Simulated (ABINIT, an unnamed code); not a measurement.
# K2NaAlH6 (Fm-3m): G0W0 on several meshes in ABINIT

Wanted: mesh dependence and cost of G0W0 for K2NaAlH6 (Fm-3m).

Calculated with ABINIT 10.8.3; LDA and many-body steps on it, plane waves.

## 1. Starting point

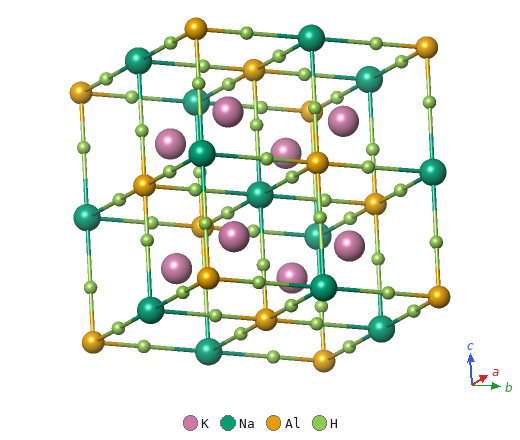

Start, viewed from a free direction; potassium pink, sodium teal, aluminium orange, hydrogen green. This picture shows the conventional cell, with its axes. Some periodic images of atoms are drawn too.

Coordinates:

```cif
data_structure
_symmetry_space_group_name_H-M 'Fm-3m'
_symmetry_Int_Tables_number 225
_cell_length_a 8.0281
_cell_length_b 8.0281
_cell_length_c 8.0281
_cell_angle_alpha 90.000
_cell_angle_beta 90.000
_cell_angle_gamma 90.000
_cell_volume 517.41
loop_
_atom_site_label
_atom_site_type_symbol
_atom_site_symmetry_multiplicity
_atom_site_Wyckoff_symbol
_atom_site_fract_x
_atom_site_fract_y
_atom_site_fract_z
_atom_site_occupancy
K1 K 8 c 0.25000 0.75000 0.75000 1
Na1 Na 4 b 0.50000 0.00000 0.00000 1
Al1 Al 4 a 0.00000 0.00000 0.00000 1
H1 H 24 e 0.50000 0.71953 0.00000 1
```

The cell and positions are those that the Materials Project relaxed with its own functionals (PBE, PBE+U or r2SCAN), kept fixed.

## 2. Empty states on the mesh, 2×2×2 mesh, 250 bands

This step: ABINIT 10.8.3; DFT, LDA, plane waves, norm-conserving pseudopotentials.

The sums over transitions need many empty states on a uniform mesh; this step solves for them.

File run.abi:

```
acell 3*1.0 Angstrom
rprim 
  0.000000000000 4.014033150000 4.014033150000
  4.014033150000 0.000000000000 4.014033150000
  4.014033150000 4.014033150000 0.000000000000
ntypat 4
znucl 19 11 13 1
natom 10
typat 1 1 2 3 4 4 4 4 4 4
xred 
  0.250000000000 0.250000000000 0.250000000000
  0.750000000000 0.750000000000 0.750000000000
  0.500000000000 0.500000000000 0.500000000000
  0.000000000000 0.000000000000 0.000000000000
  0.219525020000 0.780474980000 0.219525020000
  0.219525020000 0.780474980000 0.780474980000
  0.780474980000 0.219525020000 0.780474980000
  0.780474980000 0.219525020000 0.219525020000
  0.780474980000 0.780474980000 0.219525020000
  0.219525020000 0.219525020000 0.780474980000
pp_dirpath "pseudos"
pseudos "K.upf, Na.upf, Al.upf, H.upf"
ecut 38
ngkpt 2 2 2
nshiftk 1
shiftk 0 0 0
kptopt 1
chksymbreak 0
iscf -2
irdden 1
istwfk *1
nband 250
nbdbuf 22
tolwfr 1e-09
nstep 60
prtvol 0
indata_prefix "in"
outdata_prefix "out"
tmpdata_prefix "tmp"
```

The run is started by

```
$ OMP_NUM_THREADS=1 mpirun -n 4 abinit run.abi > log
```

Numbers of over 12 decimals in the logs are rounded to 6 here.

Log:

```text
.Version 10.8.3 of ABINIT. v10.8.2 released Aug 2026.

 Symmetries : space group Fm -3 m (#225); Bravais cF (face-center cubic)
[... echo of the input left out ...]
== DATASET  1 ==================================================================
-   mpi_nproc: 4, omp_nthreads: 1 (-1 if OMP is not activated)
-    --> not optimal distribution: autoparal keyword recommended in input file <--

--- !DatasetInfo
iteration_state: {dtset: 1, }
dimensions: {natom: 10, nkpt: 3, mband: 250, nsppol: 1, nspinor: 1, nspden: 1, mpw: 9841, }
cutoff_energies: {ecut:  38.0, pawecutdg:  -1.0, }
[...]
2.81201    2.81201    2.82354    2.82354    2.84564    2.84564    2.84564    2.84590
   2.84590    2.85235    2.85235    2.85235    2.88862    2.88870    2.88893    2.88907
   2.88935    2.89324
 prteigrs : prtvol=0 or 1, do not print more k-points.

== END DATASET(S) ==============================================================
================================================================================

 -outvars: echo values of variables after computation  --------
            nband         250
             nkpt           3
          spgroup         225
 [... the other variables as echoed above ...]

 Calculation completed.
```

It took 2 min on 4 MPI ranks of Arm Neoverse V2, shared host; peak memory 0.5 GiB.

This step gave:

- gap: 2.023 eV
- k of the valence top: 0.5, 0.5, 0
- k of the conduction bottom: 0, 0, 0
- least direct gap: 2.510 eV
- k points computed: 3
- lowest point of the top converged band, above the valence top: 72.1956 eV

On this mesh the gap is 2.023 eV.

The density comes from a self-consistent run that is not shown.

## 3. Screening, 2×2×2 mesh, 103 bands, screening to 114.3 eV

The RPA dielectric matrix is built and inverted for each q.

This step: RPA screening on LDA, plane waves, norm-conserving pseudopotentials.

run.abi, as its differences from that of step 2:

```diff
@@ -28,10 +28,11 @@
 chksymbreak 0
-iscf -2
-irdden 1
 istwfk *1
-nband 250
-nbdbuf 22
-tolwfr 1e-09
-nstep 60
-prtvol 0
+occopt 1
+irdwfk 1
+optdriver 3
+nband 103
+ecuteps 4.2
+inclvkb 2
+awtr 1
+symchi 1
 indata_prefix "in"
```

Log:

```text
.Version 10.8.3 of ABINIT. v10.8.2 released Aug 2026.

 Symmetries : space group Fm -3 m (#225); Bravais cF (face-center cubic)
[... echo of the input left out ...]
== DATASET  1 ==================================================================
-   mpi_nproc: 4, omp_nthreads: 1 (-1 if OMP is not activated)

--- !DatasetInfo
iteration_state: {dtset: 1, }
dimensions: {natom: 10, nkpt: 3, mband: 103, nsppol: 1, nspinor: 1, nspden: 1, mpw: 9841, }
cutoff_energies: {ecut:  38.0, pawecutdg:  -1.0, }
electrons: {nelect:   3.60000000E+01, charge:   0.00000000E+00, occopt:   1.00000000E+00, tsmear:   1.00000000E-02, }

 SCREENING: Calculation of the susceptibility and dielectric matrices

 Based on a program developped by R.W. Godby, V. Olevano, G. Onida, and L. Reining.
 Incorporated in ABINIT by V. Olevano, G.-M. Rignanese, and M. Torrent.
.Using double precision arithmetic ; gwpc =  8

[... cell and pseudopotentials left out ...]
--------------------------------------------------------------------------------

 ==== K-mesh for the wavefunctions ====
 Number of points in the irreducible wedge :     3
[... list of points left out ...]
 Together with 48 symmetry operations and time-reversal symmetry
 yields     8 points in the full Brillouin Zone.

 ==== Q-mesh for the screening function ====
 Number of points in the irreducible wedge :     3
[... list of points left out ...]
 Together with 48 symmetry operations and time-reversal symmetry
 yields     8 points in the full Brillouin Zone.

 setmesh: FFT mesh size selected  =    40x   40x   40
          total number of points  =        64000

 vcoul_init : cutoff-mode = AUXILIARY_FUNCTION
 q-points for optical limit:   1
     1)      0.000010    0.000020    0.000030

- screening: taking advantage of time-reversal symmetry
- Maximum band index for partially occupied states nbvw = 18
- Remaining bands to be divided among processors   nbcw = 85
- Number of bands treated by each node ~21

 Number of electrons calculated from density =   36.0000; Expected =   36.0000
 average of density, n =  0.041241
 r_s =    1.7955
 omega_plasma =   19.5894 [eV]

 calculating chi0 at frequencies [eV] :
  1    0.000000E+00    0.000000E+00
  2    0.000000E+00    1.958944E+01

--------------------------------------------------------------------------------
  q-point number  1        q = ( 0.000000, 0.000000, 0.000000) [r.l.u.]
--------------------------------------------------------------------------------
[... chi0 elements left out ...]
 For q-point:  0.000010 0.000020 0.000030
  dielectric constant =   3.7718
  dielectric constant without local fields =   4.3133

  Average fulfillment of the sum rule on Im[epsilon] for q-point    1 :     53.10  [%]
[... wings left out ...]
  q-point number  2        q = ( 0.500000, 0.000000, 0.000000) [r.l.u.]
--------------------------------------------------------------------------------
[... chi0 elements left out ...]
  Average fulfillment of the sum rule on Im[epsilon] for q-point    2 :     58.44  [%]

 [... 1 further q-points ...]
```

Elapsed: 14 s, on 4 MPI ranks; peak memory 1.4 GiB; 56 s of CPU time.

Numbers from this step:

```
ε∞ with local fields, on this mesh, along the program's q direction : 3.772
the same without local fields                                       : 4.313
plasma frequency                                                    : 19.59 eV
plane waves in the screening matrix                                 : 339
```

Local fields lower ε∞ by 13 %. On a Γ-centred mesh this coarse the value itself is usually too large, while a short band sum pulls it down.

## 4. 2×2×2

The self-energy is evaluated for the states that the input lists, and the levels follow from it, in one-shot runs by the linearised quasiparticle equation.

This step: G0W0 on LDA, plane waves, norm-conserving pseudopotentials.

run.abi, as its differences from that of step 3:

```diff
@@ -31,8 +31,17 @@
 irdwfk 1
-optdriver 3
+optdriver 4
 nband 103
+gwcalctyp 0
+ecutsigx 38
+symsigma 1
+nkptgw 2
+kptgw 
+  0.5000000000 0.5000000000 0.0000000000
+  0.0000000000 0.0000000000 0.0000000000
+bdgw 
+  17 21
+  17 22
 ecuteps 4.2
-inclvkb 2
-awtr 1
-symchi 1
+irdscr 1
+ppmodel 1
 indata_prefix "in"
```

Log:

```text
.Version 10.8.3 of ABINIT. v10.8.2 released Aug 2026.

 Symmetries : space group Fm -3 m (#225); Bravais cF (face-center cubic)
[... echo of the input left out ...]
== DATASET  1 ==================================================================
-   mpi_nproc: 4, omp_nthreads: 1 (-1 if OMP is not activated)

--- !DatasetInfo
iteration_state: {dtset: 1, }
dimensions: {natom: 10, nkpt: 3, mband: 103, nsppol: 1, nspinor: 1, nspden: 1, mpw: 9841, }
cutoff_energies: {ecut:  38.0, pawecutdg:  -1.0, }
electrons: {nelect:   3.60000000E+01, charge:   0.00000000E+00, occopt:   1.00000000E+00, tsmear:   1.00000000E-02, }

 SIGMA: Calculation of the GW corrections

 Based on a program developped by R.W. Godby, V. Olevano, G. Onida, and L. Reining.
 Incorporated in ABINIT by V. Olevano, G.-M. Rignanese, and M. Torrent.
.Using double precision arithmetic ; gwpc =  8

[... cell and pseudopotentials left out ...]
--------------------------------------------------------------------------------

 ==== K-mesh for the wavefunctions ====
 Number of points in the irreducible wedge :     3
[... list of points left out ...]
 Together with 48 symmetry operations and time-reversal symmetry
 yields     8 points in the full Brillouin Zone.

 ==== Q-mesh for screening function ====
 Number of points in the irreducible wedge :     3
[... list of points left out ...]
 Together with 48 symmetry operations and time-reversal symmetry
 yields     8 points in the full Brillouin Zone.

 vcoul_init : cutoff-mode = AUXILIARY_FUNCTION
 q-points for optical limit:   1
     1)      0.000010    0.000020    0.000030
 setmesh: FFT mesh size selected  =    60x   60x   60
          total number of points  =       216000

 Number of electrons calculated from density =   36.0000; Expected =   36.0000
 average of density, n =  0.041241
 r_s =    1.7955
 omega_plasma =   19.5894 [eV]

 === KS Band Gaps ===
  >>>> For spin  1
   Minimum direct gap =   2.5103 [eV], located at k-point      :   0.0000  0.0000  0.0000
   Fundamental gap    =   2.0231 [eV], Top of valence bands at :   0.5000  0.5000  0.0000
                                       Bottom of conduction at :   0.0000  0.0000  0.0000
 SIGMA fundamental parameters:
 PLASMON POLE MODEL  1
 number of plane-waves for SigmaX                 9841
 number of plane-waves for SigmaC and W            339
 number of plane-waves for wavefunctions          9841
 number of bands                                   103
 number of independent spin polarizations            1
 number of spinorial components                      1
 number of k-points in IBZ                           3
 number of q-points in IBZ                           3
 number of symmetry operations                      48
 number of k-points in BZ                            8
 number of q-points in BZ                            8
 number of frequencies for dSigma/dE                 9
 frequency step for dSigma/dE [eV]                0.25
 number of omega for Sigma on real axis              0
 max omega for Sigma on real axis  [eV]           0.00
 zcut for avoiding poles [eV]                     0.10

 EPSILON^-1 parameters (SCR file):
 dimension of the eps^-1 matrix on file            339
 dimension of the eps^-1 matrix used               339
 number of plane-waves for wavefunctions          9841
 number of bands                                   103
 number of q-points in IBZ                           3
 number of frequencies                               2
 number of real frequencies                          1
 number of imag frequencies                          1

 matrix elements of self-energy operator (all in [eV])

 Perturbative Calculation

--- !SelfEnergy_ee
iteration_state: {dtset: 1, }
kpoint     : [   0.500,    0.500,    0.000, ]
spin       : 1
KS_gap     :    3.228
QP_gap     :    5.541
Delta_QP_KS:    2.313
data: !SigmaeeData |
     Band     E0 <VxcDFT>   SigX SigC(E0)      Z dSigC/dE  Sig(E)    E-E0       E
       17  -0.040 -10.253 -13.342   1.935   0.801  -0.248 -11.178  -0.925  -0.965
       18   1.874 -11.170 -14.166   1.875   0.800  -0.250 -12.067  -0.897   0.978
       19   5.103  -8.263  -3.503  -3.070   0.838  -0.194  -6.846   1.416   6.519
       20   7.206  -9.407  -4.181  -3.184   0.829  -0.206  -7.714   1.693   8.898
       21   7.206  -9.407  -4.181  -3.184   0.829  -0.206  -7.714   1.693   8.898

--- !SelfEnergy_ee
iteration_state: {dtset: 1, }
kpoint     : [   0.000,    0.000,    0.000, ]
spin       : 1
KS_gap     :    2.510
QP_gap     :    4.627
Delta_QP_KS:    2.117
data: !SigmaeeData |
     Band     E0 <VxcDFT>   SigX SigC(E0)      Z dSigC/dE  Sig(E)    E-E0       E
       17   1.387 -10.771 -13.695   1.853   0.801  -0.248 -11.628  -0.858   0.529
       18   1.387 -10.771 -13.695   1.853   0.801  -0.248 -11.628  -0.858   0.529
       19   3.897  -8.623  -4.189  -2.921   0.832  -0.202  -7.364   1.260   5.157
       20   7.209  -8.631  -3.820  -3.238   0.830  -0.205  -7.325   1.306   8.515
       21   7.209  -8.631  -3.820  -3.238   0.830  -0.205  -7.325   1.306   8.515
       22   7.209  -8.631  -3.820  -3.238   0.830  -0.205  -7.325   1.306   8.515

== END DATASET(S) ==============================================================
================================================================================

 -outvars: echo values of variables after computation  --------
           etotal      0.0000000000E+00
            nband         103
             nkpt           3
          spgroup         225
 [... the other variables as echoed above ...]

 Calculation completed.
```

It took 8.7 s on 4 MPI ranks; peak memory 1 GiB; 34 s of CPU time.

Numbers from this step:

```yaml
g0w0_gap_on_the_points_computed: 4.179 eV
starting_gap_on_the_mesh: 2.023 eV
k_of_the_valence_top: 0.5, 0.5, 0
k_of_the_conduction_bottom: 0, 0, 0
z_at_the_valence_top: 0.8
z_at_the_conduction_bottom: 0.832
least_direct_g0w0_gap_on_the_computed_points: 4.628 eV
```

The gap on the mesh goes from 2.02 eV to 4.18 eV, a correction of +2.16 eV.

## 5. Empty states on the mesh, 4×4×4 mesh, 113 bands

This step: DFT, LDA, plane waves, norm-conserving pseudopotentials.

run.abi, as its differences from that of step 4:

```diff
@@ -23,3 +23,3 @@
 ecut 38
-ngkpt 2 2 2
+ngkpt 4 4 4
 nshiftk 1
@@ -28,20 +28,10 @@
 chksymbreak 0
+iscf -2
+irdden 1
 istwfk *1
-occopt 1
-irdwfk 1
-optdriver 4
-nband 103
-gwcalctyp 0
-ecutsigx 38
-symsigma 1
-nkptgw 2
-kptgw 
-  0.5000000000 0.5000000000 0.0000000000
-  0.0000000000 0.0000000000 0.0000000000
-bdgw 
-  17 21
-  17 22
-ecuteps 4.2
-irdscr 1
-ppmodel 1
+nband 113
+nbdbuf 10
+tolwfr 1e-09
+nstep 60
+prtvol 0
 indata_prefix "in"
```

Log:

```text
.Version 10.8.3 of ABINIT. v10.8.2 released Aug 2026.

 Symmetries : space group Fm -3 m (#225); Bravais cF (face-center cubic)
[... echo of the input left out ...]
== DATASET  1 ==================================================================
-   mpi_nproc: 4, omp_nthreads: 1 (-1 if OMP is not activated)

--- !DatasetInfo
iteration_state: {dtset: 1, }
dimensions: {natom: 10, nkpt: 8, mband: 113, nsppol: 1, nspinor: 1, nspden: 1, mpw: 9841, }
cutoff_energies: {ecut:  38.0, pawecutdg:  -1.0, }
[...]
1.40961    1.41060    1.42486    1.42486    1.42486    1.46587    1.46587    1.50481
   1.50481    1.50481    1.50983    1.50983    1.50983    1.51801    1.51801    1.51801
   1.55924
 prteigrs : prtvol=0 or 1, do not print more k-points.

== END DATASET(S) ==============================================================
================================================================================

 -outvars: echo values of variables after computation  --------
            nband         113
             nkpt           8
          spgroup         225
 [... the other variables as echoed above ...]

 Calculation completed.
```

The job ended after 64 s (4 MPI ranks; peak memory 0.55 GiB).

This step gave:

| Property | Result |
| --- | --- |
| gap | 2.023 eV |
| k of the valence top | 0.5, 0.5, 0 |
| k of the conduction bottom | 0, 0, 0 |
| least direct gap | 2.510 eV |
| k points computed | 8 |
| lowest point of the top converged band, above the valence top | 37.24 eV |

On this mesh the gap is 2.023 eV.

## 6. Screening, 4×4×4 mesh, 103 bands, screening to 114.3 eV

This step: RPA screening on LDA, plane waves, norm-conserving pseudopotentials.

run.abi, as its differences from that of step 5:

```diff
@@ -28,10 +28,11 @@
 chksymbreak 0
-iscf -2
-irdden 1
 istwfk *1
-nband 113
-nbdbuf 10
-tolwfr 1e-09
-nstep 60
-prtvol 0
+occopt 1
+irdwfk 1
+optdriver 3
+nband 103
+ecuteps 4.2
+inclvkb 2
+awtr 1
+symchi 1
 indata_prefix "in"
```

Log:

```text
.Version 10.8.3 of ABINIT. v10.8.2 released Aug 2026.

 Symmetries : space group Fm -3 m (#225); Bravais cF (face-center cubic)
[... echo of the input left out ...]
== DATASET  1 ==================================================================
-   mpi_nproc: 4, omp_nthreads: 1 (-1 if OMP is not activated)

--- !DatasetInfo
iteration_state: {dtset: 1, }
dimensions: {natom: 10, nkpt: 8, mband: 103, nsppol: 1, nspinor: 1, nspden: 1, mpw: 9841, }
cutoff_energies: {ecut:  38.0, pawecutdg:  -1.0, }
electrons: {nelect:   3.60000000E+01, charge:   0.00000000E+00, occopt:   1.00000000E+00, tsmear:   1.00000000E-02, }

 SCREENING: Calculation of the susceptibility and dielectric matrices

 Based on a program developped by R.W. Godby, V. Olevano, G. Onida, and L. Reining.
 Incorporated in ABINIT by V. Olevano, G.-M. Rignanese, and M. Torrent.
.Using double precision arithmetic ; gwpc =  8

[... cell and pseudopotentials left out ...]
--------------------------------------------------------------------------------

 ==== K-mesh for the wavefunctions ====
 Number of points in the irreducible wedge :     8
[... list of points left out ...]
 Together with 48 symmetry operations and time-reversal symmetry
 yields    64 points in the full Brillouin Zone.

 ==== Q-mesh for the screening function ====
 Number of points in the irreducible wedge :     8
[... list of points left out ...]
 Together with 48 symmetry operations and time-reversal symmetry
 yields    64 points in the full Brillouin Zone.

 setmesh: FFT mesh size selected  =    40x   40x   40
          total number of points  =        64000

 vcoul_init : cutoff-mode = AUXILIARY_FUNCTION
 q-points for optical limit:   1
     1)      0.000010    0.000020    0.000030

- screening: taking advantage of time-reversal symmetry
- Maximum band index for partially occupied states nbvw = 18
- Remaining bands to be divided among processors   nbcw = 85
- Number of bands treated by each node ~21

 Number of electrons calculated from density =   36.0000; Expected =   36.0000
 average of density, n =  0.041241
 r_s =    1.7955
 omega_plasma =   19.5894 [eV]

 calculating chi0 at frequencies [eV] :
  1    0.000000E+00    0.000000E+00
  2    0.000000E+00    1.958944E+01

--------------------------------------------------------------------------------
  q-point number  1        q = ( 0.000000, 0.000000, 0.000000) [r.l.u.]
--------------------------------------------------------------------------------
[... chi0 elements left out ...]
 For q-point:  0.000010 0.000020 0.000030
  dielectric constant =   3.2171
  dielectric constant without local fields =   3.6850

  Average fulfillment of the sum rule on Im[epsilon] for q-point    1 :     53.36  [%]
[... wings left out ...]
  q-point number  2        q = ( 0.250000, 0.000000, 0.000000) [r.l.u.]
--------------------------------------------------------------------------------
[... chi0 elements left out ...]
  Average fulfillment of the sum rule on Im[epsilon] for q-point    2 :     62.63  [%]

 [... 6 further q-points ...]
```

The job ended after 86 s (4 MPI ranks; peak memory 2.3 GiB; 5.7 min of CPU time).

Numbers from this step:

| Quantity | Value |
| --- | --- |
| ε∞ with local fields, on this mesh, along the program's q direction | 3.217 |
| the same without local fields | 3.685 |
| plasma frequency | 19.59 eV |
| plane waves in the screening matrix | 339 |

[end of part 1 of 2]

[Paths, hosts, dates, memory and timing lines, banners, echoed tables and standing remarks are left out of the program output.]

[Logs are printed without paths, hosts, clocks, repeated set-up lines and the standing remarks that a program may print on its own settings, such as how far it seeks lower states.]

[Runs of the session that timed out or met a known fault of the program may be left out.]

[Hosts, paths, dates, database ids (printed as entryN), source tags and the programs' standing remarks are cut or masked in the printed files.]

[G0W0 gaps are taken among the corrected bands and points alone; a level outside them can change the order at an edge.]

[Where the unnamed code stands beside ABINIT at settings called matched, ABINIT's density can come from a denser mesh and the files from another edition; pairs whose starting gaps differed by over 0.03 eV were left out, so agreement reads better than it is.]
